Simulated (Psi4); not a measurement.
# C3H3N (SMILES C=CC#N) at M06-L/6-311+G(d,p)

Aim: the vertical ionisation energy of C3H3N at M06-L/6-311+G**, from 2 runs. 

The results are computed with Psi4 1.11.

**Experimental background.**

From NIST CCCBDB, for the gas: dipole moment 3.87 D.

The results are compared with them further down.

## Step 1: The molecule

The species is C3H3N (7 atoms), meant as a singlet with charge 0. As SMILES, `C=CC#N`. The coordinates come from a PBE0-D4/def2-TZVP relaxation.

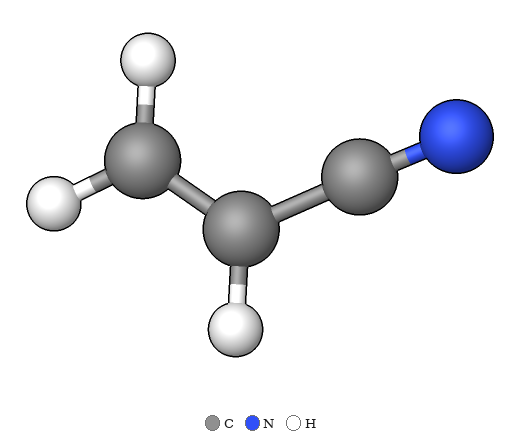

Viewed from a chosen angle; carbon grey, nitrogen blue, hydrogen white.

## Step 2: The energy at M06-L/6-311+G(d,p)

job.json reads:

```json
{
  "schema_name": "qcschema_input",
  "schema_version": 1,
  "molecule": {
    "schema_name": "qcschema_molecule",
    "schema_version": 2,
    "symbols": ["C", "C", "C", "N", "H", "H", "H"],
    "geometry": [-1.02203948, 1.56762231, -0.66246239, 0.70218443, 0.19883698, 0.54690564, 0.7810616, -2.48665281, 0.41352877, 0.87894942, -4.65959219, 0.33142017, -2.46539339, 0.69294367, -1.82037318, -1.02139697, 3.60826196, -0.51496927, 2.14663439, 1.07856119, 1.70595026],
    "molecular_charge": 0,
    "molecular_multiplicity": 1,
    "fix_symmetry": "c1",
    "fix_com": true,
    "fix_orientation": true
  },
  "driver": "energy",
  "model": {
    "method": "m06-l",
    "basis": "6-311+G**"
  },
  "keywords": {
    "reference": "rks",
    "puream": true,
    "e_convergence": 1e-09,
    "d_convergence": 1e-08,
    "scf_type": "pk",
    "dft_radial_points": 99,
    "dft_spherical_points": 590
  }
}
```

Command:

```sh
$ psi4 --qcschema job.json -n 1 --memory 2200MB
```

stdout, shortened:

```text
[...]
  Running in c1 symmetry.
[...]
  Nuclear repulsion =   90.529370688285738
[...]
  Multiplicity = 1
[...]
  Nalpha       = 14
  Nbeta        = 14
[...]
    Number of basis functions: 106
[...]
   @RKS iter   1:  -170.52169334598446   -4.90442e-01   7.42562e-03 DIIS/ADIIS
[...]
   @RKS iter  13:  -170.85263902106723   -9.37916e-13   2.22098e-09 DIIS
[...]
    Orbital Energies [Eh]
    ---------------------
    Doubly Occupied:
       1A    -14.178873     2A    -10.112074     3A    -10.096001
       4A    -10.093702     5A     -0.879645     6A     -0.790717
       7A     -0.631367     8A     -0.510328     9A     -0.452501
      10A     -0.387461    11A     -0.361237    12A     -0.331952
      13A     -0.318525    14A     -0.277371
[...]
  @RKS Final Energy:  -170.85263902106723
   => Energetics <=
    Nuclear Repulsion Energy =             90.5293706882857379
    One-Electron Energy =                -408.0885794963797366
    Two-Electron Energy =                 170.9272544314517859
    DFT Exchange-Correlation Energy =     -24.2206846444250026
    Empirical Dispersion Energy =           0.0000000000000000
    VV10 Nonlocal Energy =                  0.0000000000000000
    Total Energy =                       -170.8526390210672332
[...]
 Multipole Moments:
 ------------------------------------------------------------------------------------
     Multipole            Electronic (a.u.)      Nuclear  (a.u.)        Total (a.u.)
 ------------------------------------------------------------------------------------
 L = 1.  Multiply by 2.5417464519 to convert [e a0] to [Debye]
 Dipole X            :         -7.7573257            7.5797293           -0.1775964
 Dipole Y            :         33.1044481          -31.5585396            1.5459085
 Dipole Z            :         -3.5018452            3.4783811           -0.0234641
 Magnitude           :                                                    1.5562532
[...]
```

The result, in JSON:

```text
{
 "driver": "energy",
 "model": {
  "method": "m06-l",
  "basis": "6-311+G**"
 },
 "success": true,
 "return_result": -170.85263902106723,
 "properties": {
  "calcinfo_nbasis": 106,
  "calcinfo_nmo": 106,
  "calcinfo_nalpha": 14,
  "calcinfo_nbeta": 14,
  "calcinfo_natom": 7,
  "nuclear_repulsion_energy": 90.52937068828574,
  "return_energy": -170.85263902106723,
  "scf_one_electron_energy": -408.08857949637974,
  "scf_two_electron_energy": 170.9272544314518,
  "scf_xc_energy": -24.220684644425003,
  "scf_dipole_moment": [-0.17759640504786578, 1.5459084760419977, -0.02346412546785004],
  "scf_total_energy": -170.85263902106723,
  "scf_iterations": 13
 }
}
```

It took 41 s on 1 thread of Intel Xeon 6975P-C (Granite Rapids), shared host; peak memory 0.97 GiB.

## Step 3: The doublet cation, same level

calc.dat reads:

```
memory 2.2 GB

molecule {
  1 2
  C
  C 1 1.329182
  C 2 1.423464 1 122.7037
  N 3 1.151856 1 153.54889 2 -179.99874
  H 1 1.083081 2 121.57348 3 -0.00474
  H 1 1.082677 5 117.85583 2 -179.99975
  H 2 1.084973 1 121.46456 6 -0.00185
  symmetry c1
}

set basis 6-311+G**
set reference uks
set puream true
set e_convergence 1e-09
set d_convergence 1e-08
set scf_type pk
set dft_radial_points 99
set dft_spherical_points 590
set maxiter 100

energy_value, wavefunction = energy("m06-l", return_wfn=True)
print_variables()
```

Command:

```sh
$ psi4 -n 1 calc.dat calc.out
```

calc.out, shortened:

```text
[...]
  Running in c1 symmetry.
[...]
  Nuclear repulsion =   90.529370915155468
[...]
  Multiplicity = 2
[...]
  Nalpha       = 14
  Nbeta        = 13
[...]
    Number of basis functions: 106
[...]
   @UKS iter   1:  -170.30641587292268   -2.75165e-01   5.13073e-03 ADIIS/DIIS
[...]
   @UKS iter  15:  -170.45770372467422   -2.24532e-12   6.64092e-09 DIIS
[...]
   @S^2 Observed:                7.619514824E-01
[...]
    Orbital Energies [Eh]
    ---------------------
    Alpha Occupied:
       1A    -14.469651     2A    -10.403973     3A    -10.389865
       4A    -10.368072     5A     -1.166256     6A     -1.082292
       7A     -0.902501     8A     -0.776169     9A     -0.721350
      10A     -0.643249    11A     -0.643048    12A     -0.591345
      13A     -0.582180    14A     -0.570101
    Alpha Virtual:
      15A     -0.371622    16A     -0.257153    17A     -0.197005
      18A     -0.167741    19A     -0.159408    20A     -0.141222
      21A     -0.107149    22A     -0.100040    23A     -0.081608
      24A     -0.077393    25A     -0.064246    26A     -0.057507
[...]
  @UKS Final Energy:  -170.45770372467422
   => Energetics <=
    Nuclear Repulsion Energy =             90.5293709151554680
    One-Electron Energy =                -400.4293460731317964
    Two-Electron Energy =                 163.3553698905383555
    DFT Exchange-Correlation Energy =     -23.9130984572362557
    Empirical Dispersion Energy =           0.0000000000000000
    VV10 Nonlocal Energy =                  0.0000000000000000
    Total Energy =                       -170.4577037246742179
  UHF NO Occupations:
  HONO-2 :   12  A 1.9995369
  HONO-1 :   13  A 1.9953752
[...]
 Multipole Moments:
 ------------------------------------------------------------------------------------
     Multipole            Electronic (a.u.)      Nuclear  (a.u.)        Total (a.u.)
 ------------------------------------------------------------------------------------
 L = 1.  Multiply by 2.5417464519 to convert [e a0] to [Debye]
 Dipole X            :          0.0000322           -0.0000577           -0.0000256
 Dipole Y            :         -1.6931212            3.1929174            1.4997962
 Dipole Z            :          2.1030421           -3.5320384           -1.4289963
 Magnitude           :                                                    2.0715740
[...]
```

It took 54 s on 1 thread of Intel Xeon 6975P-C (Granite Rapids), shared host; peak memory 0.99 GiB.

## Step 4: What came out

Level: M06-L/6-311+G**.

```
                                          quantity          value
                       singlet C3H3N: total energy  -170.85264 Eh
                      singlet C3H3N: dipole moment         3.96 D
                        singlet C3H3N: HOMO energy       -7.55 eV
                        singlet C3H3N: LUMO energy       -2.50 eV
                      singlet C3H3N: HOMO–LUMO gap        5.05 eV
                      doublet cation: total energy  -170.45770 Eh
doublet cation: HOMO energy (highest over α and β)      -15.51 eV
 doublet cation: LUMO energy (lowest over α and β)      -13.89 eV
                              doublet cation: ⟨S²⟩          0.762
vertical ionisation energy (to the doublet cation)      10.747 eV
```

In words: Removing an electron at fixed nuclei costs 10.75 eV (1037 kJ/mol). The negative HOMO energy of the first species, 7.55 eV, lies 3.20 eV below that difference. At M06-L/6-311+G**: Experiment gives 3.87 D for the dipole moment (NIST CCCBDB), so the computed value is 0.09 D (2.2 %) too high.
